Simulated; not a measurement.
Single-point calculation, with input and output: Rb2PdCl4

Rb2PdCl4 (7 atoms in the cell), computed with DFT, r2SCAN, plane waves, PAW, no spin polarisation.

The structure derives from a Materials Project entry. The geometry comes from this level: r2SCAN. It belongs to a series of runs on one base structure; here: volume -3%. Figures and captions count atoms from 1; the log counts them from 0 in places.

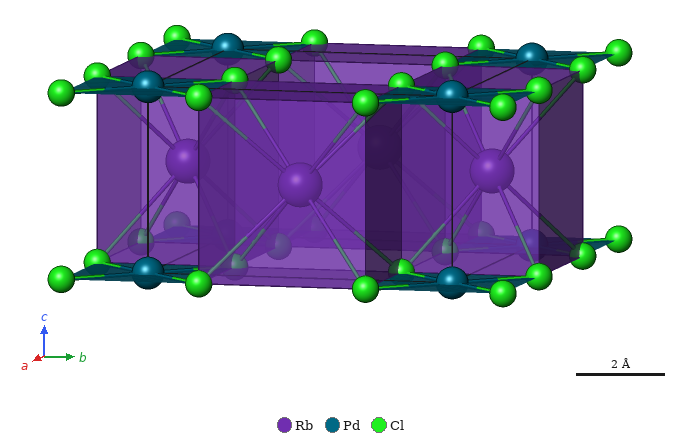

The structure (polyhedral view of the cell of the calculation, seen slightly off an axis; polyhedra are completed across the faces of the cell). An atom can appear more than once, as a periodic image.

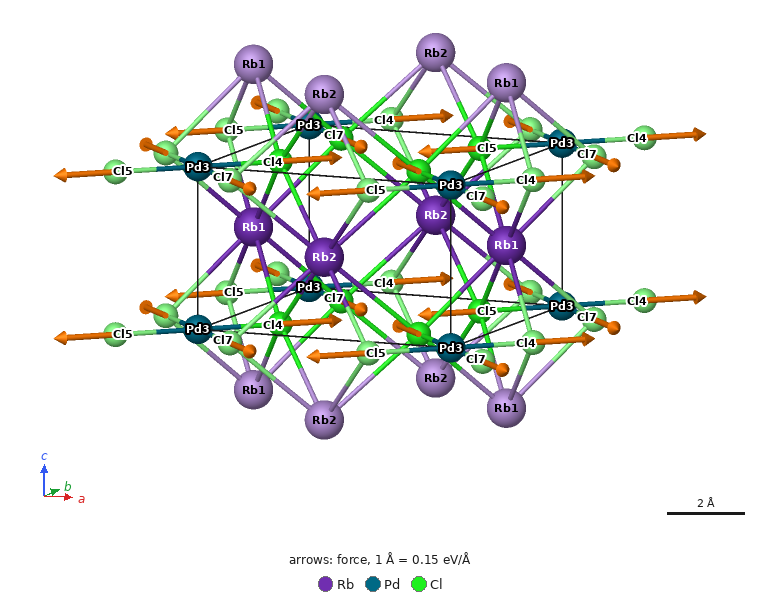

Forces on the atoms as orange arrows (ball-and-stick view of the cell of the calculation, seen slightly off an axis; neighbours outside the cell are drawn fainter; atoms are numbered from 1 in the order of the input). The largest act on all 4 Cl atoms (0.26 eV/Å). The geometry is not a stationary point of this energy.

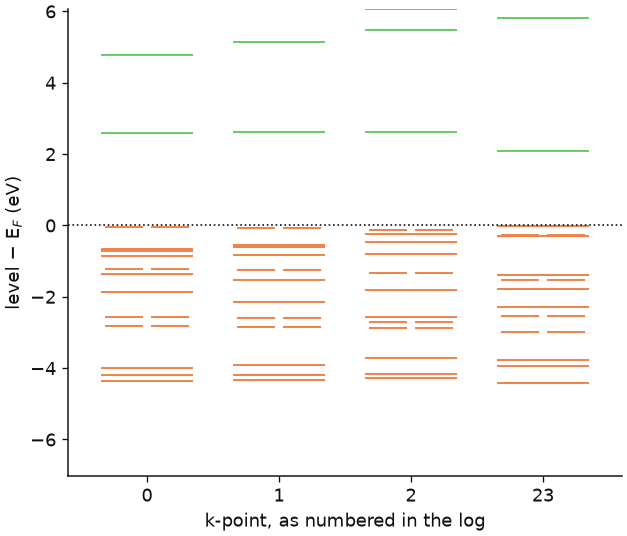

Kohn–Sham levels near the Fermi level (dotted) at the few k-points that the log prints; levels within 0.02 eV of each other stand side by side. Among these points the highest filled and lowest empty levels are 2.10 eV apart; the gap on the full mesh, 1.98 eV, has an edge at a point that isn't printed.

The input that produced these results follows, with the program's output.

**The input**
```yaml
crystal:
  lattice:
    - [7.1922107252, 0.0, 0.0]
    - [0.0, 7.1922107252, 0.0]
    - [0.0, 0.0, 4.2949555116]
  atoms:
    - { symbol: Rb, position: [0.0, 0.5, 0.5] }
    - { symbol: Rb, position: [0.5, 0.0, 0.5] }
    - { symbol: Pd, position: [0.0, 0.0, 0.0] }
    - { symbol: Cl, position: [0.2259342813, 0.2259342813, 0.0] }
    - { symbol: Cl, position: [0.7740657187, 0.7740657187, 0.0] }
    - { symbol: Cl, position: [0.7740657187, 0.2259342813, 0.0] }
    - { symbol: Cl, position: [0.2259342813, 0.7740657187, 0.0] }
kpoints:
  mp_grid: { grid: [4, 4, 6] }
hamiltonian:
  xc: r2scan
scf:
  occupations: { method: fixed }
  n_extra_bands: 5
output:
  forces: true
  stress: true
  eigenvalues: true
```

Run as:
```bash
dft run input.yaml --threads 2 --pin off --max-ram 3686MiB --backend cpu --events-out ev --progress --plain --runs-dir out
```

**Output**
```
scf.n_extra_bands = 5 over 32 filled bands (N_el = 64.0): the run solves 37 bands
Engine: dft, aarch64-unknown-linux-gnu
Pseudopotentials: kind: paw
Pseudopotential: Rb, paw, valence charge 9, recommended cutoff 500 eV (meta_gga), Rb.paw
Pseudopotential: Pd, paw, valence charge 18, recommended cutoff 500 eV (meta_gga), Pd.paw
Pseudopotential: Cl, paw, valence charge 7, recommended cutoff 500 eV (meta_gga), Cl.paw
Functional definition: r2SCAN
  parameter k0 = 0.174
  parameter k1 = 0.065
  parameter a1 = 4.9479
  exchange = r2scan_x(k0 = k0, k1 = k1, a1 = a1)
  correlation = r2scan_c
Crystal: 7 atoms, lattice volume = 222.169 Å³
Basis set: ecut = 500 eV, 5655 PW (Γ), exchange–correlation on 216×216×128 points (64 copies of the dense FFT grid, shifted against one another)
Bands: 37, of which v1, the nominal top of the filled ones, is band 32 counted from 1 (31 counted from 0)
Symmetry: 16 space group operations
Space group: P4/mmm (ITA 123), of the structure as read, at distance tolerance 6.1e-5 Å
k-points: 24 of 96
Non-local potential: Rb, projectors of the file, l = 0: 3, l = 1: 2, l = 2: 2
Non-local potential: Pd, projectors of the file, l = 0: 2, l = 1: 2, l = 2: 2, l = 3: 1
Non-local potential: Cl, projectors of the file, l = 0: 2, l = 1: 2, l = 2: 2
PAW form: soft (Blöchl's): semilocal exchange-correlation on the pseudo side does not see the compensation charge
PAW frozen core: Rb, regenerated for the run's functional (the file was generated under x = pbe(κ = 0.804, μ = 0.2195149727645171), c = pbe(β = 0.06672455060314922))
PAW frozen core: Pd, regenerated for the run's functional (the file was generated under x = pbe(κ = 0.804, μ = 0.2195149727645171), c = pbe(β = 0.06672455060314922))
PAW frozen core: Cl, regenerated for the run's functional (the file was generated under x = pbe(κ = 0.804, μ = 0.2195149727645171), c = pbe(β = 0.06672455060314922))
PAW one-centre angular grid: Rb, 302 points (default); XC on 160 Gauss nodes
PAW one-centre angular grid: Pd, 590 points (default); XC on 160 Gauss nodes
PAW one-centre angular grid: Cl, 302 points (default); XC on 160 Gauss nodes
Initial density: superposition of atomic densities (neutral atoms: chi_scale 0, normalization atom), corrected by the library's trained network
Initial wavefunctions: pseudopotential atomic-orbital guess
Functional: x = r2scan, c = r2scan; τ floored in thin density (d = 2e-4 eV/Å³)
SCF iter   1: F=—  HF=-17887.151646 eV  |F-HF|=—  |Δ(HF+E_count)|=         —  Δρ=5.27e-3  dr2=2.22e-2  dr2_τ=7.82e-2  ethr=1.77e-3  ⟨swp⟩=5.0  Hψ=3348  notcnv=0  defer=59
preconditioner: auto → Resta (q_TF=auto, 2.217 Å⁻¹)  ε∞=3.4  [insulator: Δε(μ)=1.955 eV  Ē_g=11.656 eV  n_scr=38 (ndim 8)  ℏωp=18.0 eV  f_vac=0.161  ε∞_Penn≈3.4]
SCF iter   2: F=—  HF=-17887.212504 eV  |F-HF|=—  |Δ(HF+E_count)|=   6.09e-2  Δρ=2.84e-3  dr2=5.90e-3  dr2_τ=5.71e-4  ethr=3.46e-5  ⟨swp⟩=3.0  Hψ=1845  notcnv=0  defer=72
SCF iter   3: F=—  HF=-17887.213808 eV  |F-HF|=—  |Δ(HF+E_count)|=   1.30e-3  Δρ=1.20e-3  dr2=3.53e-3  dr2_τ=3.45e-4  ethr=9.22e-6  ⟨swp⟩=3.0  Hψ=1721  notcnv=0  defer=72
SCF iter   4: F=—  HF=-17887.213227 eV  |F-HF|=—  |Δ(HF+E_count)|=   5.80e-4  Δρ=2.38e-4  dr2=1.48e-4  dr2_τ=1.22e-5  ethr=5.52e-6  ⟨swp⟩=2.3  Hψ=1322  notcnv=0  defer=72
SCF iter   5: F=—  HF=-17887.213287 eV  |F-HF|=—  |Δ(HF+E_count)|=   6.02e-5  Δρ=7.99e-5  dr2=1.04e-5  dr2_τ=3.20e-6  ethr=2.30e-7  ⟨swp⟩=2.0  Hψ=1627  notcnv=0  defer=71
SCF iter   6: F=—  HF=-17887.213559 eV  |F-HF|=—  |Δ(HF+E_count)|=   2.71e-4  Δρ=2.40e-5  dr2=1.73e-6  dr2_τ=1.09e-7  ethr=1.63e-8  ⟨swp⟩=2.0  Hψ=1578  notcnv=0  defer=64
SCF iter   7: F=—  HF=-17887.213564 eV  |F-HF|=—  |Δ(HF+E_count)|=   5.63e-6  Δρ=5.73e-6  dr2=1.86e-7  dr2_τ=5.18e-9  ethr=2.71e-9  ⟨swp⟩=2.0  Hψ=1361  notcnv=0  defer=64
SCF iter   8: F=-17887.213565 eV  HF=-17887.213565 eV  |F-HF|=5.90e-8  |Δ(HF+E_count)|=   8.27e-7  Δρ=1.46e-6  dr2=1.30e-8  dr2_τ=2.81e-10  ethr=1.56e-10  ⟨swp⟩=14.1  Hψ=5073  notcnv=0
SCF 1 converged in 8 iterations: F = -17887.213565 eV  dr2 = 1.30e-8
  greatest PAW one-centre occupation: 1.003 electrons in one spin orbital (limit 2), on the Pd atom at site 2 (counted from 0), in its partial waves of l = 0
SCF converged after 8 iterations
Free energy (F): -17887.213565 eV
Harris-Foulkes:  -17887.213565 eV  (|F-HF|=5.90e-8)
Internal energy: -17887.213565 eV  (E = F + TS)
E sigma→0 (E₀):  -17887.213565 eV
Fermi energy:    2.241989 eV
--- Per-component energies (eV) ---
  E_band       = -723.750108
  E_kinetic    = 1546.018702
  E_local      = -6842.907413  (includes V_loc(G=0)·N_el)
  E_nonlocal   = 675.737922
  E_hartree    = 2656.613255
  E_xc         = -827.000145
  E_vxc        = -1074.545047  (∫ρ·V_xc dr)
  E_paw        = -11707.650261  (= ΣΔE_a)
  E_vpaw       = -403.430613  (= ΣTr[D̂ρ^β])
  E_aug_tail   = 0.000254  (compensation charges beyond the density's cutoff)
  E_vtau       = 62.151517  (kinetic-family band-sum trace: ∫τ·v_τ [+ j·A + Jᵃ·Aᵃ] dr)
  E_ewald      = -3386.734310
  E_core_change = -1.291569  (= ΣΔE_core)
  E_smearing   = -0.000000  (= −TS)
  E_closure    = 0.000000  (closes the sum)
  Σ components = -17887.213565   (vs F -17887.213565, Δ=0.00e0)
--- Forces (eV/Å), atoms counted from 1 ---
  atom   1  Rb     0.00000000     0.00000000     0.00000000
  atom   2  Rb     0.00000000    -0.00000000    -0.00000000
  atom   3  Pd    -0.00000000     0.00000000     0.00000000
  atom   4  Cl     0.18486375     0.18486375     0.00000000
  atom   5  Cl    -0.18486375    -0.18486375    -0.00000000
  atom   6  Cl    -0.18486375     0.18486375     0.00000000
  atom   7  Cl     0.18486375    -0.18486375    -0.00000000
  max |Σ_I F_I| component: 2.78e-17 eV/Å
--- Stress (GPa, compression-positive) ---
        1.237090       0.000000       0.000000
        0.000000       1.237090       0.000000
        0.000000       0.000000       0.410710
  P = ⅓ Tr σ = 0.9616 GPa (9.616 kbar)
--- Band table (eV; the first three rows and the last of 24) ---
  k-point 0: bands = ["-83.3563", "-48.5541", "-48.5541", "-47.6487", "-23.4045", "-23.3995", "-12.6233", "-12.1933", "-12.1933", "-12.0678", "-7.0127", "-7.0127", "-6.8885", "-6.8858", "-6.8858", "-6.8495", "-2.1262", "-1.9456", "-1.7661", "-0.5691", "-0.5691", "-0.3165", "-0.3165", "0.3701", "0.8709", "1.0100", "1.0100", "1.3805", "1.5244", "1.5839", "2.1848", "2.1848", "4.8443", "7.0087", "8.5163", "9.7307", "10.1270"]
  k-point 1: bands = ["-83.3563", "-48.5541", "-48.5541", "-47.6488", "-23.4008", "-23.3963", "-12.6283", "-12.1739", "-12.1739", "-12.0580", "-6.9957", "-6.9957", "-6.9411", "-6.9211", "-6.9211", "-6.9049", "-2.1006", "-1.9398", "-1.6670", "-0.5933", "-0.5933", "-0.3657", "-0.3657", "0.1027", "0.7168", "0.9780", "0.9780", "1.4001", "1.6412", "1.6929", "2.1581", "2.1581", "4.8510", "7.3797", "8.8337", "9.0257", "10.5424"]
  k-point 2: bands = ["-83.3563", "-48.5541", "-48.5541", "-47.6490", "-23.3934", "-23.3898", "-12.6388", "-12.1343", "-12.1343", "-12.0383", "-7.1134", "-6.9969", "-6.9969", "-6.9570", "-6.9570", "-6.9342", "-2.0492", "-1.9278", "-1.4837", "-0.6470", "-0.6470", "-0.4571", "-0.4571", "-0.3356", "0.4317", "0.9202", "0.9202", "1.4400", "1.7637", "2.0003", "2.1086", "2.1086", "4.8646", "7.7087", "8.3033", "10.1399", "10.5339"]
  k-point 23: bands = ["-83.3563", "-48.5541", "-48.5541", "-47.6492", "-23.3882", "-23.3882", "-12.5228", "-12.1489", "-12.1489", "-12.1125", "-7.0442", "-7.0442", "-7.0440", "-7.0314", "-6.9418", "-6.9271", "-2.1739", "-1.7086", "-1.5207", "-0.7434", "-0.7434", "-0.3124", "-0.3124", "-0.0416", "0.4543", "0.6971", "0.6971", "0.8381", "1.9351", "1.9790", "1.9790", "2.2186", "4.3143", "8.0468", "9.8289", "10.5508", "10.5508"]
```

**Summary**

| quantity | value |
| --- | --- |
| outcome | converged |
| space group (tolerance 0.01 Å) | P4/mmm (123) |
| electrons treated | 64 |
| free energy | −17887.2136 eV |
| Fermi energy | 2.242 eV |
| gap on the k-point mesh | 1.98 eV |
| pressure | 0.96 GPa |
| largest force (length of the vector) | 0.261 eV/Å |
| hardware | 2 threads of Arm Neoverse V2, 24 GiB of memory available, shared host |
| wall time | 14 s (CPU time 27 s) |
| peak memory | 0.92 GiB |
